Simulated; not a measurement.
# SiRu2: properties of a relaxed candidate, part 2 of 2

The task, for SiRu2: compute bands, density of states and charges and repeat the electronic structure at other levels of theory.

DFT PBE, scalar-relativistic, plane waves, PAW. The steps go on from the part before.

### 3 The same geometry with r2SCAN

Input file input.yaml:

```yaml
crystal:
  lattice:
    - [5.3037851474, 0.0, 0.0]
    - [0.0, 4.0300680003, 0.0]
    - [0.0, 0.0, 7.4424786234]
  atoms:
    - { symbol: Si, position: [0.2992045456, 0.25, 0.9017626436] }
    - { symbol: Si, position: [0.7007954544, 0.75, 0.0982373564] }
    - { symbol: Si, position: [0.7992045456, 0.25, 0.5982373564] }
    - { symbol: Si, position: [0.2007954544, 0.75, 0.4017626436] }
    - { symbol: Ru, position: [0.5139889871, 0.75, 0.7879223858] }
    - { symbol: Ru, position: [0.4860110129, 0.25, 0.2120776142] }
    - { symbol: Ru, position: [0.0139889871, 0.75, 0.7120776142] }
    - { symbol: Ru, position: [0.9860110129, 0.25, 0.2879223858] }
    - { symbol: Ru, position: [0.8333733739, 0.25, 0.934848756] }
    - { symbol: Ru, position: [0.1666266261, 0.75, 0.065151244] }
    - { symbol: Ru, position: [0.3333733739, 0.25, 0.565151244] }
    - { symbol: Ru, position: [0.6666266261, 0.75, 0.434848756] }
basis:
  ecutwfc: 500
kpoints:
  mp_grid: { grid: [8, 10, 6] }
  band_path:
    path:
      - [[0.0, 0.0, 0.0], [0.5, 0.0, 0.0], [0.5, 0.5, 0.0], [0.0, 0.5, 0.0], [0.0, 0.0, 0.0], [0.0, 0.0, 0.5], [0.5, 0.0, 0.5], [0.5, 0.5, 0.5], [0.0, 0.5, 0.5], [0.0, 0.0, 0.5]]
      - [[0.5, 0.0, 0.0], [0.5, 0.0, 0.5]]
      - [[0.0, 0.5, 0.0], [0.0, 0.5, 0.5]]
      - [[0.5, 0.5, 0.0], [0.5, 0.5, 0.5]]
    npoints: 10
hamiltonian:
  xc: r2scan
scf:
  occupations: { method: gaussian, width: 0.1 }
  n_extra_bands: 30
output:
  forces: true
  stress: true
  eigenvalues: true
  populations: true
  dos: { projected: true, de: 0.02, nscf_kmesh: { grid: [10, 12, 8] } }
  bader: false
  write_density: true
  write_potential: true
  elf: true
  volumetric_format: npy
```

Command:

```
dft run input.yaml --threads 1 --pin off --max-ram 2560MiB --backend cpu --events-out ev --progress --plain --runs-dir out
```

Output:

```text
Warning: RAYON_NUM_THREADS=1 ignored (pool sized by the plan → 1); use --threads N
scf.n_extra_bands = 30 over 72 filled bands (N_el = 144.0): the run solves 102 bands
Engine: dft, x86_64-unknown-linux-gnu
Pseudopotentials: kind: paw
Pseudopotential: Si, paw, valence charge 4, recommended cutoff 500 eV (meta_gga), Si.paw
Pseudopotential: Ru, paw, valence charge 16, recommended cutoff 500 eV (meta_gga), Ru.paw
Functional definition: r2SCAN
  parameter k0 = 0.174
  parameter k1 = 0.065
  parameter a1 = 4.9479
  exchange = r2scan_x(k0 = k0, k1 = k1, a1 = a1)
  correlation = r2scan_c
Crystal: 12 atoms, lattice volume = 159.080 Å³
Basis set: ecut = 500 eV, 4059 PW (Γ), exchange–correlation on 160×120×240 points (64 copies of the dense FFT grid, shifted against one another)
Bands: 102, of which v1, the nominal top of the filled ones, is band 72 counted from 1 (71 counted from 0)
Symmetry: 8 space group operations
Space group: Pnma (ITA 62), of the structure as read, at distance tolerance 5.4e-5 Å
k-points: 120 of 480
Non-local potential: Si, projectors of the file, l = 0: 2, l = 1: 2, l = 2: 2
Non-local potential: Ru, projectors of the file, l = 0: 3, l = 1: 2, l = 2: 2, l = 3: 1
PAW form: soft (Blöchl's): semilocal exchange-correlation on the pseudo side does not see the compensation charge
PAW frozen core: Si, regenerated for the run's functional (the file was generated under x = pbe(κ = 0.804, μ = 0.2195149727645171), c = pbe(β = 0.06672455060314922))
PAW frozen core: Ru, regenerated for the run's functional (the file was generated under x = pbe(κ = 0.804, μ = 0.2195149727645171), c = pbe(β = 0.06672455060314922))
PAW one-centre angular grid: Si, 302 points (default); XC on 160 Gauss nodes
PAW one-centre angular grid: Ru, 590 points (default); XC on 160 Gauss nodes
Initial density: superposition of atomic densities (neutral atoms: chi_scale 0, normalization atom), corrected by the library's trained network
Initial wavefunctions: pseudopotential atomic-orbital guess
Functional: x = r2scan, c = r2scan; τ floored in thin density (d = 2e-4 eV/Å³)
SCF iter   1: F=—  HF=-49686.549182 eV  |F-HF|=—  |Δ(HF+E_count)|=         —  Δρ=1.21e-2  dr2=9.74e-2  dr2_τ=1.30e-1  ethr=1.77e-3  ⟨swp⟩=5.1  Hψ=45477  notcnv=0  defer=877
preconditioner: auto → Kerker (q_TF=auto, 2.683 Å⁻¹)  [metal: Δε(μ)=0.004 eV  Ē_g=9.466 eV  σ=0.100 eV  W_gap=0.02  n_scr=52 (ndim 8)  ℏωp=26.3 eV  f_vac=0.000  D(μ)=9.21/eV (n_scr^D=90)]
SCF iter   2: F=—  HF=-49686.680110 eV  |F-HF|=—  |Δ(HF+E_count)|=   1.31e-1  Δρ=6.97e-3  dr2=3.79e-2  dr2_τ=1.24e-3  ethr=6.76e-5  ⟨swp⟩=2.0  Hψ=19114  notcnv=0  defer=2344
SCF iter   3: F=—  HF=-49686.687897 eV  |F-HF|=—  |Δ(HF+E_count)|=   7.79e-3  Δρ=3.18e-3  dr2=2.70e-2  dr2_τ=3.16e-3  ethr=2.63e-5  ⟨swp⟩=2.0  Hψ=17006  notcnv=0  defer=2344
SCF iter   4: F=—  HF=-49686.685895 eV  |F-HF|=—  |Δ(HF+E_count)|=   2.00e-3  Δρ=9.45e-4  dr2=1.28e-3  dr2_τ=1.67e-4  ethr=1.88e-5  ⟨swp⟩=2.0  Hψ=11564  notcnv=0  defer=2344
SCF iter   5: F=—  HF=-49686.685860 eV  |F-HF|=—  |Δ(HF+E_count)|=   3.46e-5  Δρ=2.73e-4  dr2=9.60e-5  dr2_τ=8.27e-6  ethr=8.90e-7  ⟨swp⟩=2.3  Hψ=17423  notcnv=0  defer=2344
SCF iter   6: F=—  HF=-49686.685649 eV  |F-HF|=—  |Δ(HF+E_count)|=   2.11e-4  Δρ=6.18e-5  dr2=5.13e-6  dr2_τ=8.39e-7  ethr=6.67e-8  ⟨swp⟩=2.0  Hψ=16514  notcnv=0  defer=2344
SCF iter   7: F=—  HF=-49686.685650 eV  |F-HF|=—  |Δ(HF+E_count)|=   1.12e-6  Δρ=1.76e-5  dr2=4.55e-7  dr2_τ=3.52e-8  ethr=3.56e-9  ⟨swp⟩=2.0  Hψ=14885  notcnv=0  defer=2344
SCF iter   8: F=-49686.685650 eV  HF=-49686.685650 eV  |F-HF|=1.41e-8  |Δ(HF+E_count)|=   2.05e-7  Δρ=5.26e-6  dr2=2.79e-8  dr2_τ=3.19e-9  ethr=6.94e-11  ⟨swp⟩=14.2  Hψ=93009  notcnv=0
SCF 1 converged in 8 iterations: F = -49686.685650 eV  dr2 = 2.79e-8
NSCF: frozen V_eff on 124 k-points
NSCF: frozen V_eff on 210 k-points
SCF converged after 8 iterations
Free energy (F): -49686.685650 eV
Harris-Foulkes:  -49686.685650 eV  (|F-HF|=1.41e-8)
Internal energy: -49686.639604 eV  (E = F + TS)
E sigma→0 (E₀):  -49686.662627 eV
Entropy (-TS):   -0.046046 eV (-3.837 meV/atom)
Fermi energy:    19.536707 eV
--- Per-component energies (eV) ---
  E_band       = -780.964386
  E_kinetic    = 4300.990979
  E_local      = -12479.951481  (includes V_loc(G=0)·N_el)
  E_nonlocal   = 2844.886144
  E_hartree    = 4292.421088
  E_xc         = -1687.939647
  E_vxc        = -2348.553796  (∫ρ·V_xc dr)
  E_paw        = -29913.273904  (= ΣΔE_a)
  E_vpaw       = -1843.334700  (= ΣTr[D̂ρ^β])
  E_aug_tail   = 0.000669  (compensation charges beyond the density's cutoff)
  E_vtau       = 160.160064  (kinetic-family band-sum trace: ∫τ·v_τ [+ j·A + Jᵃ·Aᵃ] dr)
  E_ewald      = -17040.980076
  E_core_change = -2.793377  (= ΣΔE_core)
  E_smearing   = -0.046046  (= −TS)
  E_closure    = -0.000000  (closes the sum)
  Σ components = -49686.685650   (vs F -49686.685650, Δ=0.00e0)
--- Forces (eV/Å), atoms counted from 1 ---
  atom   1  Si    -0.02132324     0.00000000     0.03667149
  atom   2  Si     0.02132324     0.00000000    -0.03667149
  atom   3  Si    -0.02132324    -0.00000000    -0.03667149
  atom   4  Si     0.02132324    -0.00000000     0.03667149
  atom   5  Ru    -0.03389467    -0.00000000     0.02080171
  atom   6  Ru     0.03389467     0.00000000    -0.02080171
  atom   7  Ru    -0.03389467    -0.00000000    -0.02080171
  atom   8  Ru     0.03389467     0.00000000     0.02080171
  atom   9  Ru     0.01730962     0.00000000     0.02841984
  atom  10  Ru    -0.01730962     0.00000000    -0.02841984
  atom  11  Ru     0.01730962     0.00000000    -0.02841984
  atom  12  Ru    -0.01730962     0.00000000     0.02841984
  max |Σ_I F_I| component: 2.42e-17 eV/Å
--- Stress (GPa, compression-positive) ---
       -5.362643       0.000000       0.000000
        0.000000      -5.740224       0.000000
        0.000000       0.000000      -5.756251
  P = ⅓ Tr σ = -5.6197 GPa (-56.197 kbar)
--- Band table (eV; the first three rows and the last of 120) ---
  k-point 0: bands = ["-55.1775", "-55.1299", "-55.1055", "-55.0769", "-55.0705", "-55.0694", "-55.0659", "-55.0548", "-24.7834", "-24.7116", "-24.6273", "-24.5755", "-24.5462", "-24.5162", "-24.4457", "-24.4256", "-24.4166", "-24.4016", "-24.3767", "-24.3613", "-24.2698", "-24.2649", "-24.2575", "-24.2403", "-24.2389", "-24.2002", "-24.1971", "-24.1503", "-24.1444", "-24.1298", "-24.1007", "-24.1001", "7.8604", "9.9090", "9.9962", "11.1095", "13.0148", "13.5849", "13.6292", "13.6814", "14.1773", "14.4794", "14.5108", "14.7451", "14.7642", "14.8038", "14.8697", "14.9989", "15.5672", "15.6357", "15.7937", "16.2339", "16.3265", "16.5619", "16.9644", "17.3421", "17.3905", "17.4172", "17.7287", "17.7317", "18.1516", "18.2500", "18.2603", "18.4884", "18.5106", "18.6770", "18.8520", "18.9538", "19.0363", "19.2040", "19.2140", "19.3461", "19.7414", "19.9697", "20.3296", "20.5274", "20.5673", "20.8794", "21.7586", "22.1048", "22.4027", "23.2911", "23.7601", "23.8487", "24.8752", "25.0195", "25.1546", "25.8918", "25.9975", "26.2076", "26.6847", "26.7896", "27.4526", "27.4958", "28.2242", "29.3180", "29.6078", "30.0522", "30.3217", "30.4488", "30.6439", "31.1211"]
  k-point 1: bands = ["-55.1755", "-55.1370", "-55.0987", "-55.0770", "-55.0706", "-55.0689", "-55.0661", "-55.0565", "-24.7795", "-24.7175", "-24.6263", "-24.5654", "-24.5412", "-24.5389", "-24.4400", "-24.4249", "-24.4231", "-24.4193", "-24.3529", "-24.3448", "-24.2734", "-24.2711", "-24.2601", "-24.2393", "-24.2266", "-24.2061", "-24.2061", "-24.1541", "-24.1402", "-24.1263", "-24.1026", "-24.1019", "7.9438", "9.5202", "10.2789", "11.0564", "13.1282", "13.6504", "13.7116", "13.7123", "14.1088", "14.3590", "14.4992", "14.6901", "14.8453", "14.8518", "14.9517", "14.9842", "15.5596", "15.6129", "15.6995", "15.8115", "16.6079", "16.7621", "16.8671", "17.0991", "17.3054", "17.3940", "17.7844", "17.9400", "18.0005", "18.1600", "18.3843", "18.4488", "18.5356", "18.7758", "18.8930", "19.0669", "19.1026", "19.1245", "19.2438", "19.5116", "19.7725", "19.8850", "20.3819", "20.4693", "20.5831", "21.1852", "21.5039", "22.0375", "22.7044", "23.0673", "23.5133", "23.8474", "24.4212", "24.8258", "25.5576", "25.8477", "26.0864", "26.1406", "26.7543", "26.8865", "27.4005", "27.9379", "28.4164", "29.2798", "29.4210", "29.7839", "29.8811", "30.6648", "30.6849", "30.7140"]
  k-point 2: bands = ["-55.1697", "-55.1492", "-55.0879", "-55.0777", "-55.0701", "-55.0681", "-55.0666", "-55.0612", "-24.7681", "-24.7327", "-24.6193", "-24.5739", "-24.5389", "-24.5266", "-24.4736", "-24.4616", "-24.4056", "-24.4007", "-24.3189", "-24.3127", "-24.2806", "-24.2798", "-24.2696", "-24.2361", "-24.2327", "-24.2187", "-24.2031", "-24.1629", "-24.1316", "-24.1188", "-24.1097", "-24.1055", "8.1863", "9.0313", "10.5225", "10.9177", "13.3631", "13.7375", "13.8051", "13.9765", "14.0350", "14.1527", "14.4043", "14.5756", "14.9403", "14.9629", "14.9656", "15.0472", "15.4949", "15.5431", "15.5606", "15.5696", "16.6443", "16.7042", "16.7093", "16.8216", "17.3479", "17.4977", "17.8429", "17.8994", "18.1102", "18.1849", "18.3327", "18.4848", "18.6978", "18.8878", "18.9552", "18.9821", "19.2298", "19.2484", "19.2505", "19.6745", "19.9034", "19.9483", "20.3665", "20.5826", "20.6802", "21.0257", "21.7816", "21.8950", "22.2174", "23.2495", "23.5188", "23.6055", "23.8507", "24.5031", "25.8166", "25.9594", "25.9923", "26.4468", "26.6232", "27.2513", "27.3902", "28.4951", "28.9242", "29.0564", "29.0877", "29.1844", "29.3799", "30.2602", "30.4645", "30.7333"]
  k-point 119: bands = ["-55.1110", "-55.1110", "-55.1110", "-55.1110", "-55.0764", "-55.0764", "-55.0764", "-55.0764", "-24.6278", "-24.6278", "-24.6278", "-24.6278", "-24.5309", "-24.5309", "-24.5309", "-24.5309", "-24.4153", "-24.4153", "-24.4153", "-24.4153", "-24.2244", "-24.2244", "-24.2244", "-24.2244", "-24.1899", "-24.1899", "-24.1899", "-24.1899", "-24.1474", "-24.1474", "-24.1474", "-24.1474", "10.5330", "10.5330", "10.5330", "10.5330", "12.9924", "12.9924", "12.9924", "12.9924", "14.9437", "14.9437", "14.9437", "14.9437", "15.4655", "15.4655", "15.4655", "15.4655", "16.0778", "16.0778", "16.0778", "16.0778", "16.3515", "16.3515", "16.3515", "16.3515", "17.0217", "17.0217", "17.0217", "17.0217", "17.9325", "17.9325", "17.9325", "17.9325", "18.3603", "18.3603", "18.3603", "18.3603", "18.8578", "18.8578", "18.8578", "18.8578", "19.4733", "19.4733", "19.4733", "19.4733", "21.1625", "21.1625", "21.1625", "21.1625", "22.9794", "22.9794", "22.9794", "22.9794", "24.8113", "24.8113", "24.8113", "24.8113", "27.2149", "27.2149", "27.2149", "27.2149", "28.8551", "28.8551", "28.8551", "28.8551", "30.3270", "30.3270", "30.3270", "30.3270", "31.4894", "31.4894"]
--- Löwdin populations: 12 sites ---
  site symbol       q [e]
     0     Si      3.9508
     1     Si      3.9508
     2     Si      3.9508
     3     Si      3.9508
     4     Ru     15.8692
     5     Ru     15.8692
     6     Ru     15.8692
     7     Ru     15.8692
     8     Ru     15.9292
     9     Ru     15.9292
    10     Ru     15.9292
    11     Ru     15.9292
  spilling = 0.006966 (of n_electrons = 144.000000)
```

Wall time 6.3 min (1 thread of Intel Xeon Platinum 8488C (Sapphire Rapids), shared host); peak memory 2.3 GiB.

Site by site:

```csv
atom,Löwdin electrons
Si1,3.95
Si2,3.95
Si3,3.95
Si4,3.95
Ru5,15.87
Ru6,15.87
Ru7,15.87
Ru8,15.87
Ru9,15.93
Ru10,15.93
Ru11,15.93
Ru12,15.93
```

The Löwdin counts miss 1.00 of the 144 electrons, which the atomic orbitals do not span, so they are no charges.

bands.tsv at the labelled points (eV, zero at the Fermi level; the bands nearest the Fermi level):

```
point  band 69  band 70  band 71  band 72  band 73  band 74  band 75  band 76
    Γ    -0.50    -0.33    -0.32    -0.19     0.20     0.43     0.79     0.99
    X    -0.19    -0.19     0.09     0.09     0.82     0.82     0.91     0.91
    S    -0.59    -0.59    -0.59    -0.59     0.16     0.16     0.16     0.16
    Y    -0.79    -0.79    -0.53    -0.53    -0.52    -0.52     0.27     0.27
    Γ    -0.50    -0.33    -0.32    -0.19     0.20     0.43     0.79     0.99
    Z    -0.43    -0.43    -0.10    -0.10     0.78     0.78     0.96     0.96
    U     0.07     0.07     0.09     0.09     0.55     0.55     1.26     1.26
    R    -0.68    -0.68    -0.68    -0.68    -0.06    -0.06    -0.06    -0.06
    T    -1.04    -1.04    -0.78    -0.78    -0.36    -0.36     0.53     0.53
    Z    -0.43    -0.43    -0.10    -0.10     0.78     0.78     0.96     0.96
    X    -0.19    -0.19     0.09     0.09     0.82     0.82     0.91     0.91
    U     0.07     0.07     0.09     0.09     0.55     0.55     1.26     1.26
    Y    -0.79    -0.79    -0.53    -0.53    -0.52    -0.52     0.27     0.27
    T    -1.04    -1.04    -0.78    -0.78    -0.36    -0.36     0.53     0.53
    S    -0.59    -0.59    -0.59    -0.59     0.16     0.16     0.16     0.16
    R    -0.68    -0.68    -0.68    -0.68    -0.06    -0.06    -0.06    -0.06
```

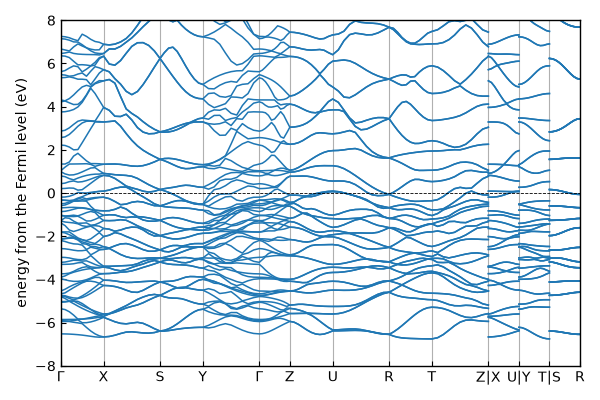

Bands along the path. Deeper bands lie below the window drawn.

Counts of states by energy window (eV from the Fermi level), total and by projection:

| from | to | total | Si 3p | Ru 4d |
| --- | --- | --- | --- | --- |
| -8 | -7 | 0.00 | 0.00 | 0.00 |
| -7 | -6 | 4.80 | 1.77 | 2.05 |
| -6 | -5 | 8.08 | 2.24 | 5.15 |
| -5 | -4 | 10.63 | 2.16 | 7.69 |
| -4 | -3 | 12.23 | 1.42 | 10.24 |
| -3 | -2 | 11.14 | 1.09 | 9.54 |
| -2 | -1 | 13.25 | 0.71 | 11.89 |
| -1 | 0 | 11.97 | 0.63 | 10.58 |
| 0 | 1 | 7.19 | 0.43 | 6.27 |
| 1 | 2 | 6.38 | 0.74 | 5.20 |
| 2 | 3 | 3.97 | 1.04 | 2.39 |
| 3 | 4 | 5.25 | 1.64 | 2.15 |
| 4 | 5 | 4.17 | 1.77 | 1.26 |
| 5 | 6 | 3.61 | 1.66 | 0.91 |

Below -8 eV lie 72 or so more states.

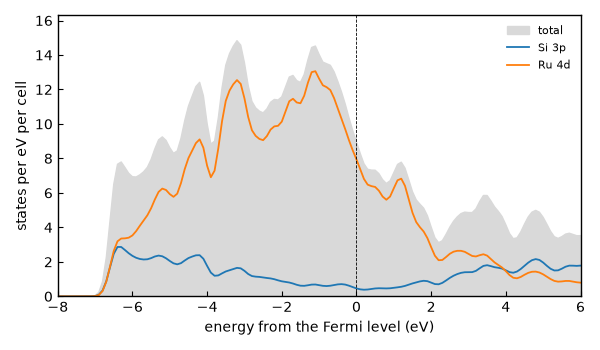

Total and projected density of states, smoothed over about 0.40 eV.

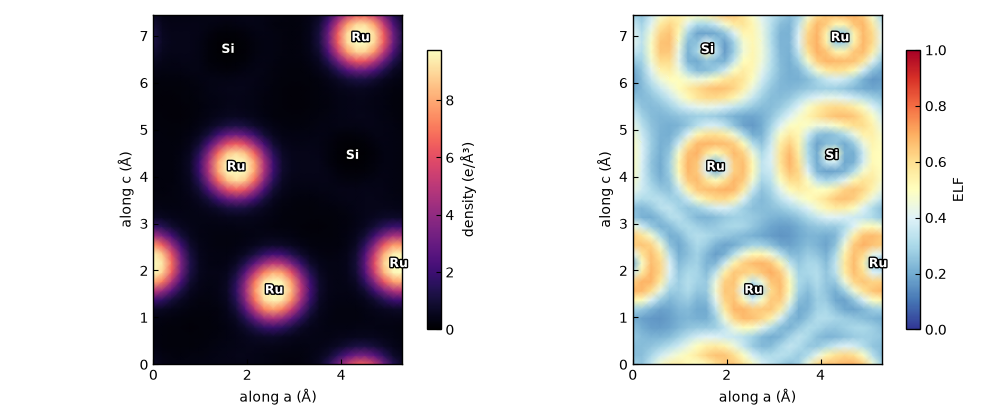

Density (left) and ELF (right) in a lattice plane of the grid's cell (edges 5.30 and 7.44 Å, at 0.250 of the third edge), which holds Si and Ru. Only atoms in the plane are labelled. Both are smooth fields of the valence electrons: close to the nuclei they are not physical.

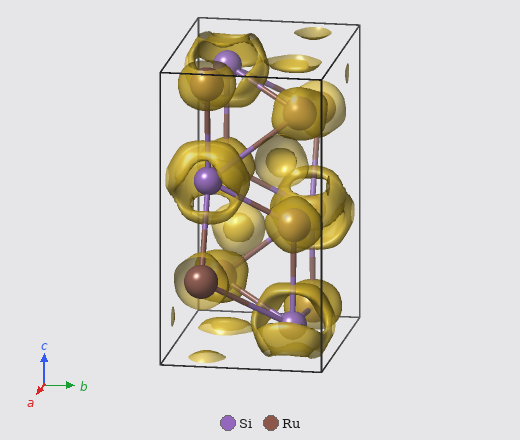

Surface of ELF = 0.61, drawn in one cell.

Outside the cores ELF peaks at 0.69 on the Si–Ru line, 0.9 Å from Si; 0.67 beside Si, off the lines to its neighbours, 0.9 Å from Si.

### 4 Comparison of the levels of theory

| level | gap (eV) | pressure (GPa) | CPU time | against the first |
| --- | --- | --- | --- | --- |
| PBE | 0.00 | 0.0 | 4.2 min | × 1 |
| r2SCAN | 0.00 | -5.6 | 6.3 min | × 1.5 |

All at the geometry relaxed with the first.

### 5 Summary of results

What follows sums up all 2 parts.

```
                          quantity                 value
                               gap          none (metal)
         states at the Fermi level  9.80 per eV per cell
                      gap (r2SCAN)          none (metal)
states at the Fermi level (r2SCAN)  9.23 per eV per cell
```

What this shows: Bands cross the Fermi level: a metal at this level of theory. Of the projected weight within 0.25 eV of the Fermi level, the largest part is Ru 4d (91 %). All levels find a metal. At this fixed cell r2SCAN gives -5.6 GPa, so it would relax to a smaller volume.
